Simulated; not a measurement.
**Sr2MoO4: single-point calculation**

The run: single-point calculation of Sr2MoO4 (I4/mmm, 7 atoms in the cell). Method and program: DFT PBE+U, scalar-relativistic, plane waves, PAW, Ueff = 4.4 eV on Mo d, spin-polarised.

The structure derives from a Materials Project entry. Figures and captions count atoms from 1; the log counts them from 0 in places.

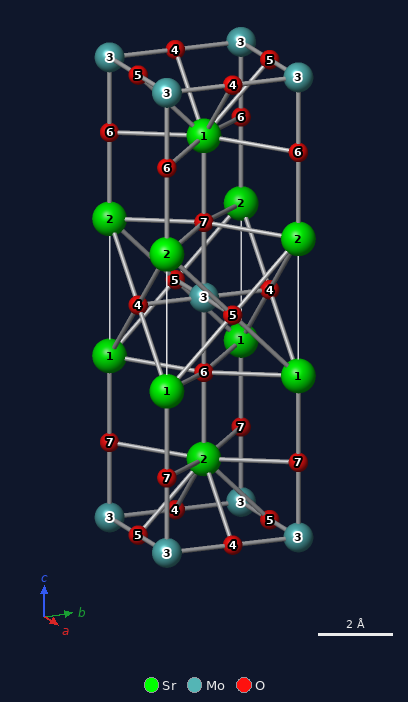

*The structure (ball-and-stick view of the cell 2 times as large as that of the calculation, set on its symmetry axes, seen slightly off an axis; atoms are numbered from 1 in the order of the input).*

Results in brief:

- outcome: converged
- space group (tolerance 0.01 Å): I4/mmm (139)
- electrons treated: 58
- free energy: −14317.2224 eV
- Fermi energy: 11.658 eV
- gap on the k-point mesh: none (metallic)
- net moment of the cell: 2.00 μB
- integrated absolute moment: 2.21 μB
- pressure: 6.86 GPa
- largest force (length of the vector): 0.216 eV/Å
- hardware: 4 threads of Intel Xeon (Sapphire Rapids), 32 GiB of memory available, shared host
- wall time: 7 s (CPU time 26 s)
- peak memory: 0.83 GiB

Input:
```yaml
crystal:
  lattice:
    - [-1.9467807415, 1.9467807415, 6.4837030641]
    - [1.9467807415, -1.9467807415, 6.4837030641]
    - [1.9467807415, 1.9467807415, -6.4837030641]
  atoms:
    - { symbol: Sr, position: [0.35105799, 0.35105799, 0.0] }
    - { symbol: Sr, position: [0.64894201, 0.64894201, 0.0] }
    - { symbol: Mo, position: [0.0, 0.0, 0.0], spin: 2.0 }
    - { symbol: O, position: [0.5, 0.0, 0.5] }
    - { symbol: O, position: [0.0, 0.5, 0.5] }
    - { symbol: O, position: [0.83682152, 0.83682152, 0.0] }
    - { symbol: O, position: [0.16317848, 0.16317848, 0.0] }
basis:
  ecutwfc: 420
  ecutrho_ratio: 4
kpoints:
  mp_grid: { grid: [8, 8, 8] }
hamiltonian:
  xc: pbe
  hubbard: { sites: [{ species: Mo, l: d, u_eff: 4.4 }] }
scf:
  occupations: { method: gaussian, width: 0.05 }
  lower_state_search: "off"
output:
  forces: true
  stress: true
  eigenvalues: true
  populations: true
  hubbard: { sites: [{ species: Mo, l: d }] }
magnetization:
  spin_polarized: true
checkpoint:
  read: start.run
  write: ck
  compress: false
  write_wavefunctions: false
  write_every: 100000
```

Launched with:
```bash
dft run input.yaml --threads 4 --pin off --max-ram 10240MiB --backend cpu --events-out ev --progress --plain --runs-dir out
```

What the program printed:
```
basis.fft_grid_basis auto: the FFT boxes are laid along the combinations [[1, 0, 1], [0, 1, 1], [0, 0, 1]] of the cell's own vectors, 3.894, 3.894 and 7.044 Å long. The dense box has 27×27×48 points. Along the cell's own vectors, as sized, it would have 48×48×48, 3.16 times as many. Of the 16 symmetry operations that the crystal satisfies within crystal.symmetry.tolerance (time reversal apart; of a slab, those that keep its plane) the dense box along the cell's own vectors carries 16, and the one as laid loses 12 of those. basis.fft_grid_basis: typed keeps the cell's own vectors: state it where this run's energies or levels are differenced outside the engine with another run's, or held beside a run that keeps those vectors.
Sr: projections on atomic orbitals take those of the free atom [Ar 3d10] 4s2 4p6 5s2, of charge +0.00 (hamiltonian.pseudopotentials.projection_atoms); the dataset's partial waves leave at most 2.8e-6 of an orbital's norm unspanned inside its sphere
Mo: projections on atomic orbitals take those of the free atom [Ar 3d10] 4s2 4p6 4d5 5s1, of charge +0.00 (hamiltonian.pseudopotentials.projection_atoms); the dataset's partial waves leave at most 6.0e-6 of an orbital's norm unspanned inside its sphere
O: projections on atomic orbitals take those of the free atom [He] 2s2 2p4, of charge +0.00 (hamiltonian.pseudopotentials.projection_atoms); the dataset's partial waves leave at most 1.9e-8 of an orbital's norm unspanned inside its sphere
Engine: dft, x86_64-unknown-linux-gnu
Pseudopotentials: kind: paw
Pseudopotential: Sr, paw, valence charge 10, recommended cutoff 420 eV (normal), Sr.paw
Pseudopotential: Mo, paw, valence charge 14, recommended cutoff 420 eV (normal), Mo.paw
Pseudopotential: O, paw, valence charge 6, recommended cutoff 420 eV (normal), O.paw
Functional definition: PBE
  parameter kappa = 0.804
  parameter beta = 0.06672455060314922
  exchange = pbe_x(kappa = kappa, mu = beta*pi^2/3)
  correlation = pbe_c(beta = beta)
Crystal: 7 atoms, lattice volume = 98.292 Å³
Basis set: ecut = 420 eV, 1929 PW (Γ), FFT grids on a1+a3, a2+a3, a3, exchange–correlation on 54×54×96 points (8 copies of the dense FFT grid, shifted against one another)
Bands: 37, of which v1, the nominal top of the filled ones, is band 29 counted from 1 (28 counted from 0)
Symmetry: 16 space group operations
Space group: I4/mmm (ITA 139), of the structure as read, at distance tolerance 4.6e-5 Å
Magnetic group: BNS 139.531 (UNI 1191), of the structure as read, at distance tolerance 4.6e-5 Å
k-points: 59 of 512
Non-local potential: Sr, projectors of the file, l = 0: 3, l = 1: 2, l = 2: 2
Non-local potential: Mo, projectors of the file, l = 0: 3, l = 1: 2, l = 2: 2, l = 3: 1
Non-local potential: O, projectors of the file, l = 0: 2, l = 1: 2, l = 2: 1
PAW form: soft (Blöchl's): semilocal exchange-correlation on the pseudo side does not see the compensation charge
PAW one-centre angular grid: Sr, 110 points (default); XC on 64 Gauss nodes
PAW one-centre angular grid: Mo, 590 points (default); XC on 64 Gauss nodes
PAW one-centre angular grid: O, 110 points (default); XC on 64 Gauss nodes
Initial density: read from a saved state, or passed on in memory by an earlier SCF of this step, an earlier step, the calling program or the single point that the run made first
Stability of the state it starts from, as read at its close in the collinear treatment: not read negative (Ritz values of 1 − χ₀K, real part plus size of imaginary part, from 0.75 to 0.79, by its mixing steps under the symmetry group of the SCF that read it); its run was given moments
Starting moments: Σ|m| = 2 μB on 1 of 7 sites; this step starts from the density that it was given
Initial wavefunctions: pseudopotential atomic-orbital guess
Functional: x = pbe(κ = 0.804, μ = 0.2195149727645171), c = pbe(β = 0.06672455060314922)
iter 1 solved again at ethr=1.92e-6 eV; its pass at ethr=3.10e-3 eV (dr2=1.11e-3 eV) is discarded
SCF iter   1: F=—  HF=-14317.221838 eV  |F-HF|=—  |Δ(HF+E_count)|=         —  Δρ=6.91e-4 (↑6.91e-4 ↓4.79e-5)  dr2=2.63e-4  dr2_m=1.06e-4  M=2.000 μB ∫|m|=2.202 μB  β_m=0.30  ethr=1.92e-6  ⟨swp⟩=3.1  Hψ=34222  notcnv=0
preconditioner: auto → Kerker (q_TF=auto, 2.499 Å⁻¹)  [metal: Δε(μ)=0.020 eV  Ē_g=14.056 eV  σ=0.050 eV  W_gap=0.22  n_scr=32 (ndim 8)  ℏωp=25.4 eV  f_vac=0.013  D(μ)=1.80/eV (n_scr^D=10)]
spin=Collinear: Kerker preconditioning applied to the charge; magnetization (m = ρ↑ − ρ↓) channel mixes plain (no charge-response kernel on spin).
SCF iter   2: F=—  HF=-14317.221896 eV  |F-HF|=—  |Δ(HF+E_count)|=   5.86e-5  Δρ=5.63e-4 (↑5.63e-4 ↓9.04e-5)  dr2=1.12e-4  dr2_m=8.12e-5  M=2.000 μB ∫|m|=2.202 μB  β_m=0.65  ethr=4.53e-7  ⟨swp⟩=1.6  Hψ=4898  notcnv=0
SCF iter   3: F=—  HF=-14317.222156 eV  |F-HF|=—  |Δ(HF+E_count)|=   2.59e-4  Δρ=3.89e-4 (↑3.89e-4 ↓4.22e-5)  dr2=7.12e-5  dr2_m=3.39e-5  M=2.000 μB ∫|m|=2.203 μB  β_m=0.63  ethr=1.93e-7  ⟨swp⟩=2.0  Hψ=7584  notcnv=0
SCF iter   4: F=—  HF=-14317.222352 eV  |F-HF|=—  |Δ(HF+E_count)|=   1.96e-4  Δρ=1.70e-4 (↑1.70e-4 ↓6.12e-5)  dr2=3.26e-5  dr2_m=7.59e-6  M=2.000 μB ∫|m|=2.205 μB  β_m=0.91  ethr=1.23e-7  ⟨swp⟩=2.0  Hψ=7764  notcnv=0
SCF iter   5: F=—  HF=-14317.222383 eV  |F-HF|=—  |Δ(HF+E_count)|=   3.06e-5  Δρ=5.09e-5 (↑5.09e-5 ↓2.22e-5)  dr2=7.85e-6  dr2_m=6.07e-7  M=2.000 μB ∫|m|=2.207 μB  β_m=0.96  ethr=5.62e-8  ⟨swp⟩=2.0  Hψ=7108  notcnv=0
SCF iter   6: F=—  HF=-14317.222383 eV  |F-HF|=—  |Δ(HF+E_count)|=   2.80e-7  Δρ=2.05e-5 (↑2.05e-5 ↓1.98e-5)  dr2=2.36e-6  dr2_m=6.57e-8  M=2.000 μB ∫|m|=2.208 μB  β_m=0.89  ethr=1.35e-8  ⟨swp⟩=2.2  Hψ=6503  notcnv=0
SCF iter   7: F=—  HF=-14317.222383 eV  |F-HF|=—  |Δ(HF+E_count)|=   2.99e-7  Δρ=1.02e-5 (↑1.02e-5 ↓9.32e-6)  dr2=5.52e-7  dr2_m=1.34e-8  M=2.000 μB ∫|m|=2.208 μB  β_m=0.94  ethr=4.07e-9  ⟨swp⟩=2.0  Hψ=6556  notcnv=0
iter 8 did not close the SCF: its close was put off for a magnetic moment that had not settled (scf_convergence_deferred on its scf_iter line)
SCF iter   8: F=-14317.222382 eV  HF=-14317.222382 eV  |F-HF|=4.56e-9  |Δ(HF+E_count)|=   1.12e-7  Δρ=4.95e-6 (↑4.95e-6 ↓1.97e-6)  dr2=4.38e-8  dr2_m=6.35e-9  M=2.000 μB ∫|m|=2.208 μB  β_m=0.97  ethr=1.72e-10  ⟨swp⟩=3.7  Hψ=17861  notcnv=0
iter 9 did not close the SCF: its close was put off for a magnetic moment that had not settled (scf_convergence_deferred on its scf_iter line)
SCF iter   9: F=-14317.222382 eV  HF=-14317.222382 eV  |F-HF|=1.15e-8  |Δ(HF+E_count)|=   2.86e-9  Δρ=4.58e-6 (↑4.58e-6 ↓6.93e-7)  dr2=1.27e-8  dr2_m=4.62e-9  M=2.000 μB ∫|m|=2.208 μB  β_m=0.99  ethr=7.55e-11  ⟨swp⟩=2.1  Hψ=13865  notcnv=0
SCF iter  10: F=-14317.222382 eV  HF=-14317.222382 eV  |F-HF|=3.98e-10  |Δ(HF+E_count)|=   2.12e-8  Δρ=1.13e-6 (↑1.13e-6 ↓3.74e-7)  dr2=1.27e-9  dr2_m=2.68e-10  M=2.000 μB ∫|m|=2.208 μB  ethr=2.19e-11  ⟨swp⟩=1.9  Hψ=12994  notcnv=0
SCF 1 converged in 10 iterations: F = -14317.222382 eV  dr2 = 1.27e-9
  greatest PAW one-centre occupation: 0.999 electrons in one spin orbital (limit 2), on the Mo atom at site 2 (counted from 0), in its partial waves of l = 0
```

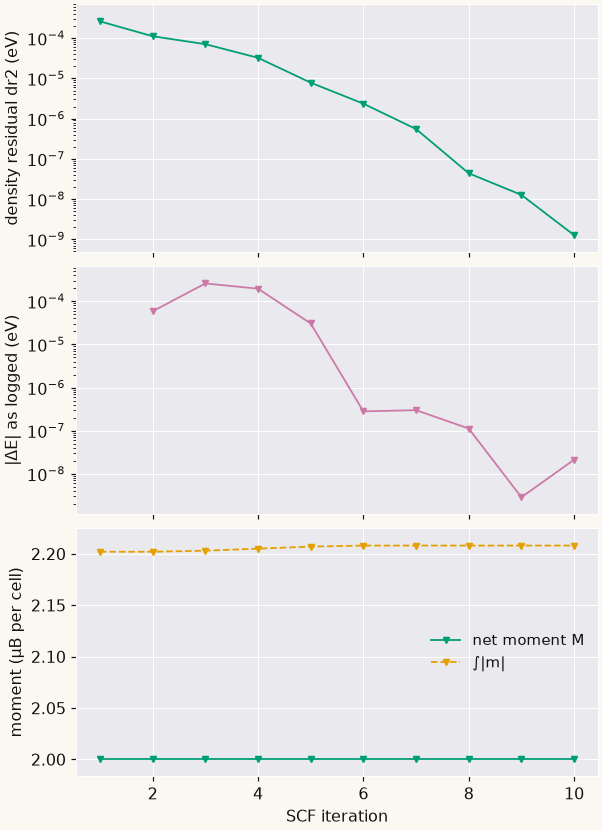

*Convergence of the self-consistent field: density residual dr2, size of the energy change and magnetic moment against the SCF iteration.*

The residual falls at every step. The net moment stays at 2.0 μB per cell.

```
SCF converged after 10 iterations
Magnetization: 2.0000 μB (30.0000 up, 28.0000 down)
Absolute magnetization: 2.2121 μB (∫|ρ↑−ρ↓|, with the PAW one-centre terms)
Spin contamination: 0.0608 ħ² per cell (⟨S²⟩ above its minimum at these occupations)
Per-site moments (μB) at R_I (Å): [(0.004865723788376545, 1.0049778376016005), (0.004865723788376561, 1.0049778376016003), (1.0801195707616105, 0.80304705586875), (-0.033345220667564714, 0.80304705586875), (-0.03334522066756476, 0.80304705586875), (0.024074626986143415, 0.8728506688862241), (0.02407462698614345, 0.8728506688862239)]
Free energy (F): -14317.222382 eV
Harris-Foulkes:  -14317.222382 eV  (|F-HF|=3.98e-10)
Internal energy: -14317.220849 eV  (E = F + TS)
E sigma→0 (E₀):  -14317.221616 eV
Entropy (-TS):   -0.001533 eV (-0.219 meV/atom)
Fermi energy:    11.657946 eV
--- Per-component energies (eV) ---
  E_band       = -258.822829
  E_kinetic    = 1639.824550
  E_local      = -4025.503540  (includes V_loc(G=0)·N_el)
  E_nonlocal   = 738.457667
  E_hartree    = 1346.702050
  E_xc         = -829.803199
  E_vxc        = -935.701550  (∫ρ·V_xc dr)
  E_hubbard    = 3.922154  (on-site DFT+U / exact-exchange correction)
  E_vhub       = -1.674798  (the Hubbard potential's part of the band-sum identity)
  E_paw        = -9222.717974  (= ΣΔE_a)
  E_vpaw       = -367.638900  (= ΣTr[D̂ρ^β])
  E_aug_tail   = 0.009799  (compensation charges beyond the density's cutoff)
  E_ewald      = -3968.112355
  E_smearing   = -0.001533  (= −TS)
  E_closure    = 0.000000  (closes the sum)
  Σ components = -14317.222382   (vs F -14317.222382, Δ=0.00e0)
--- Forces (eV/Å), atoms counted from 1 ---
  atom   1  Sr     0.00000000    -0.00000000    -0.21610136
  atom   2  Sr    -0.00000000    -0.00000000     0.21610136
  atom   3  Mo     0.00000000     0.00000000    -0.00000000
  atom   4  O     -0.00000000     0.00000000     0.00000000
  atom   5  O      0.00000000     0.00000000    -0.00000000
  atom   6  O     -0.00000000     0.00000000    -0.10635049
  atom   7  O      0.00000000     0.00000000     0.10635049
  max |Σ_I F_I| component: 4.16e-17 eV/Å
--- Stress (GPa, compression-positive) ---
        8.958393      -0.000000       0.000000
       -0.000000       8.958393      -0.000000
       -0.000000      -0.000000       2.662292
  P = ⅓ Tr σ = 6.8597 GPa (68.597 kbar)
--- Band table (eV; the first three rows and the last of 118) ---
  k-point 0 ↑: bands = ["-51.1175", "-25.4462", "-25.4462", "-25.1097", "-22.9778", "-22.9063", "-8.5296", "-7.7467", "-6.3565", "-5.9758", "-4.9929", "-4.9929", "-4.8741", "-4.8741", "-4.4887", "-4.4437", "6.5115", "6.5116", "6.5116", "6.9213", "7.0350", "7.0350", "7.3332", "8.1404", "8.1404", "8.9386", "9.2697", "9.2717", "9.2717", "10.1457", "10.1457", "13.9052", "14.3755", "14.6341", "15.2066", "15.5104", "16.5671"]
  k-point 1 ↑: bands = ["-51.1173", "-25.4604", "-25.4591", "-25.1075", "-22.9663", "-22.9096", "-8.3578", "-7.6625", "-6.4762", "-6.1427", "-5.0460", "-4.8895", "-4.8715", "-4.7638", "-4.4276", "-4.3867", "5.6887", "5.8469", "6.1134", "6.2456", "6.8293", "7.1953", "7.7270", "7.8334", "8.3021", "8.7785", "9.1669", "9.2607", "10.1319", "10.1804", "10.2430", "14.4702", "15.0375", "15.4218", "15.6351", "16.0006", "16.9754"]
  k-point 2 ↑: bands = ["-51.1166", "-25.4931", "-25.4905", "-25.1027", "-22.9419", "-22.9114", "-7.9158", "-7.4573", "-6.5659", "-6.2910", "-5.1733", "-4.8563", "-4.8551", "-4.7177", "-4.4504", "-4.2736", "4.7897", "4.9679", "5.1147", "5.3402", "5.5854", "7.0237", "8.0481", "8.2604", "8.2817", "8.7877", "9.0481", "9.1698", "10.7741", "10.8551", "11.5850", "15.3088", "15.7911", "16.3195", "17.1815", "17.1994", "17.5195"]
  k-point 58 ↓: bands = ["-49.8744", "-24.1581", "-24.1581", "-23.6001", "-22.9415", "-22.9200", "-8.5520", "-7.7423", "-6.1958", "-5.9673", "-4.9994", "-4.9994", "-4.8313", "-4.8313", "-4.5554", "-4.4174", "6.5576", "6.5576", "6.8472", "7.3048", "7.3831", "8.0461", "8.0461", "8.5620", "8.8283", "8.8283", "9.1318", "9.1318", "12.3531", "13.7465", "13.7465", "13.9311", "14.9739", "15.3483", "15.6510", "16.4260", "16.5320"]
Occupation matrices written to [file]
--- Löwdin populations: 7 sites ---
  site symbol       q [e]    m [muB]
     0     Sr      8.3002     0.0150
     1     Sr      8.3002     0.0150
     2     Mo     12.7484     1.9282
     3      O      6.8416    -0.0437
     4      O      6.8416    -0.0437
     5      O      7.1455     0.0315
     6      O      7.1455     0.0315
  spilling = 0.011672 (of n_electrons = 58.000000)
--- Occupation matrices: 1 shell (run DFT+U table (all-electron-ortho-atomic); ε = 2.61e-3) ---
  Mo2 d_4D: site group D4h (4/mmm)
  Mo2 d_4D up     Tr n = 3.1207  λ = 0.353 0.358 0.635 0.888 0.888  [x2-y2 1.00 (Eg 1.00) B1g(1.00) | z2 1.00 (Eg 1.00) A1g(1.00) | xy 1.00 (T2g 1.00) B2g(1.00) | 2× xz 0.50 (T2g 1.00) Eg(1.00)]
  Mo2 d_4D dn     Tr n = 1.2062  λ = 0.184 0.184 0.194 0.320 0.325  [2× xz 0.50 (T2g 1.00) Eg(1.00) | xy 1.00 (T2g 1.00) B2g(1.00) | z2 1.00 (Eg 1.00) A1g(1.00) | x2-y2 1.00 (Eg 1.00) B1g(1.00)]
  Tr n, λ and their labels are of the run-group-symmetrised matrices; stabiliser: 16 of 32 elements of G0×{1,Θ} (closed), max defect 1.3e-15 at τ = 5.5e-4
```

File populations.tsv:
```
# site	symbol	l	j	q_up	q_dn
# orbitals = lowdin
# n_electrons = 58.000000
# spilling = 0.011672
# projection_atom_Sr: [Ar 3d10] 4s2 4p6 5s2
# projection_atom_Mo: [Ar 3d10] 4s2 4p6 4d5 5s1
# projection_atom_O: [He] 2s2 2p4
0	Sr	0_4S	-	0.980096	0.978617
0	Sr	0_5S	-	0.189915	0.177182
0	Sr	1_4P	-	2.987603	2.986821
1	Sr	0_4S	-	0.980096	0.978617
1	Sr	0_5S	-	0.189915	0.177182
1	Sr	1_4P	-	2.987603	2.986821
2	Mo	0_4S	-	0.979706	0.979688
2	Mo	0_5S	-	0.239198	0.225504
2	Mo	1_4P	-	2.992347	2.992282
2	Mo	2_4D	-	3.127062	1.212635
3	O	0_2S	-	0.874713	0.877636
3	O	1_2P	-	2.524231	2.564995
4	O	0_2S	-	0.874713	0.877636
4	O	1_2P	-	2.524231	2.564995
5	O	0_2S	-	0.923678	0.922769
5	O	1_2P	-	2.664837	2.634218
6	O	0_2S	-	0.923678	0.922769
6	O	1_2P	-	2.664837	2.634218
```

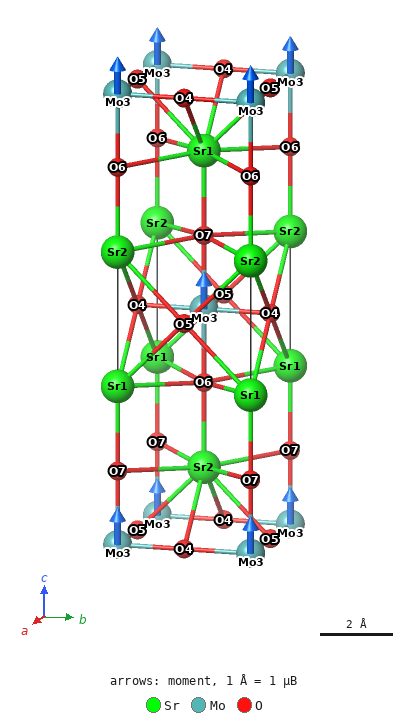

*Magnetic moments of the sites as blue arrows (ball-and-stick view of the cell 2 times as large as that of the calculation, set on its symmetry axes, seen slightly off an axis; atoms are numbered from 1 in the order of the input); small moments hardly show. The run is collinear, so the axis drawn is arbitrary.*

Site moments: Mo3 (1.08 μB). They are counted near the atoms and needn't add up to the moment of the cell.

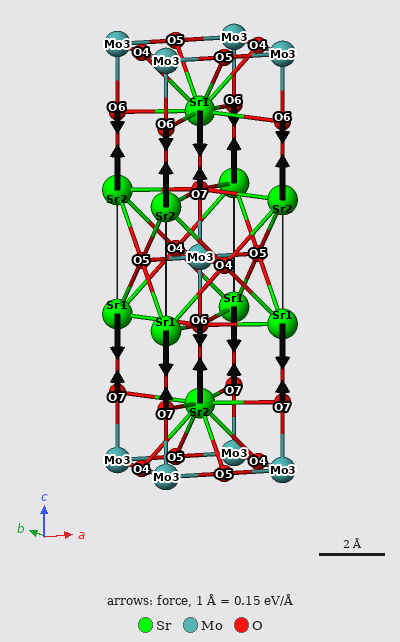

*Forces on the atoms as black arrows (ball-and-stick view of the cell 2 times as large as that of the calculation, set on its symmetry axes, seen slightly off an axis; atoms are numbered from 1 in the order of the input).*

The largest act on Sr1, Sr2 (0.22 eV/Å); O6, O7 (0.11 eV/Å). The geometry is not a stationary point of this energy.
